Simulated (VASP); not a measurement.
The system is CdTe, space group F-43m.

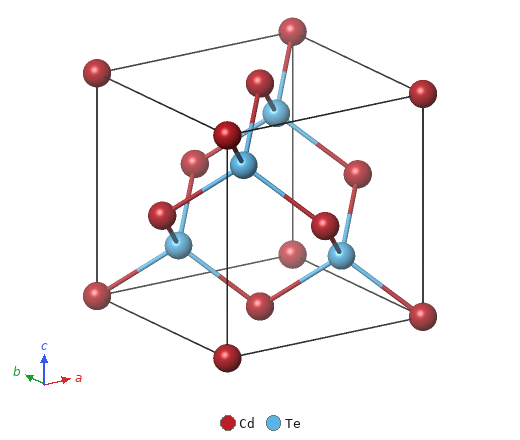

The structure (cadmium red, tellurium blue). Bonds to atoms that aren't drawn are left out. Some periodic images of atoms are drawn too.

```
Cd Te
1.0
     0.00000    3.24000    3.24000
     3.24000    0.00000    3.24000
     3.24000    3.24000    0.00000
Cd Te
1 1
Cartesian
  0.0000 0.0000 0.0000
  1.6200 1.6200 1.6200
```

Level of theory: PBE; plane waves and PAW (Cd_GW, Te_GW), in VASP 6.6.1. Run with PAW datasets (Cd_GW, Te_GW), PAW release PBE 64, 4×4×4 k-mesh, ENCUT 300 eV, ISMEAR 0, SIGMA 0.01 eV.

The highest empty bands on the path are converged less tightly, to about 0.1 eV.

**Question.** Predict the electronic bands.

The 18 valence electrons fill 9 bands exactly, which allows a gap. The path shows a direct gap of 0.75 eV (valence top at Γ, conduction bottom at Γ).

Electronic bands along the path, in eV, zero at the valence-band top; v1 is the highest filled band, c1 the lowest empty one:

| point | v4 | v3 | v2 | v1 | c1 | c2 | c3 | c4 |
| --- | --- | --- | --- | --- | --- | --- | --- | --- |
| Γ | -8.04 | 0.00 | 0.00 | 0.00 | 0.75 | 4.59 | 4.59 | 4.59 |
| X | -7.55 | -4.32 | -1.87 | -1.87 | 2.59 | 2.66 | 8.82 | 9.12 |
| W | -7.46 | -4.20 | -2.33 | -2.21 | 4.24 | 4.67 | 5.55 | 6.30 |
| K | -7.50 | -4.22 | -2.56 | -1.55 | 2.88 | 4.51 | 7.34 | 7.45 |
| Γ | -8.04 | 0.00 | 0.00 | 0.00 | 0.75 | 4.59 | 4.59 | 4.59 |
| L | -7.69 | -4.44 | -0.78 | -0.78 | 1.80 | 5.18 | 5.18 | 7.06 |
| U | -7.50 | -4.22 | -2.56 | -1.55 | 2.88 | 4.51 | 7.34 | 7.45 |
| W | -7.46 | -4.20 | -2.33 | -2.21 | 4.24 | 4.67 | 5.55 | 6.30 |
| L | -7.69 | -4.44 | -0.78 | -0.78 | 1.80 | 5.18 | 5.18 | 7.06 |
| K | -7.50 | -4.22 | -2.56 | -1.55 | 2.88 | 4.51 | 7.34 | 7.45 |
| jump to U | -7.50 | -4.22 | -2.56 | -1.55 | 2.88 | 4.51 | 7.34 | 7.45 |
| X | -7.55 | -4.32 | -1.87 | -1.87 | 2.59 | 2.66 | 8.82 | 9.12 |

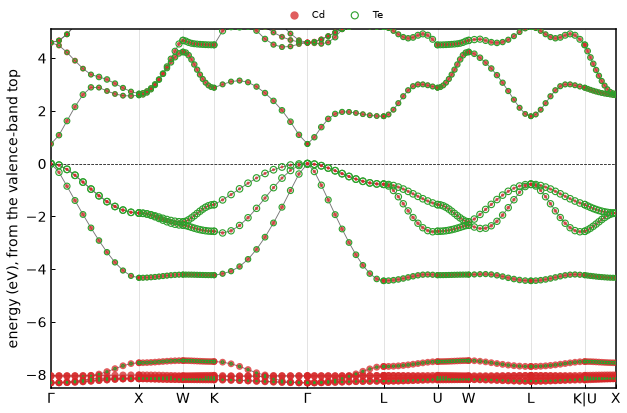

Electronic bands along the path; dots are coloured as in the legend, and their area grows with the weight.

Measured cost: 19 s on 8 MPI ranks of AMD EPYC 7R43 (Zen 3), shared host (VASP, SCF and bands, PBE, CdTe, 2 atoms, k-mesh 4×4×4, cutoff 300 eV).

[Lines on the potential files, build, host, timing and source positions are cut from VASP's logs without a mark.]

[Logs are printed without paths, hosts, clocks, repeated set-up lines and the standing remarks that a program may print on its own settings, such as how far it seeks lower states.]

[Hosts, paths, dates, database ids (printed as entryN), source tags and the programs' standing remarks are cut or masked in the printed files.]

[Pressures printed for these runs are not shown converged in the cutoff: they can be off by several GPa and have the wrong sign.]

[In band tables of VASP the shares of atoms and orbitals are scaled to a sum of 1 inside the atoms' spheres.]
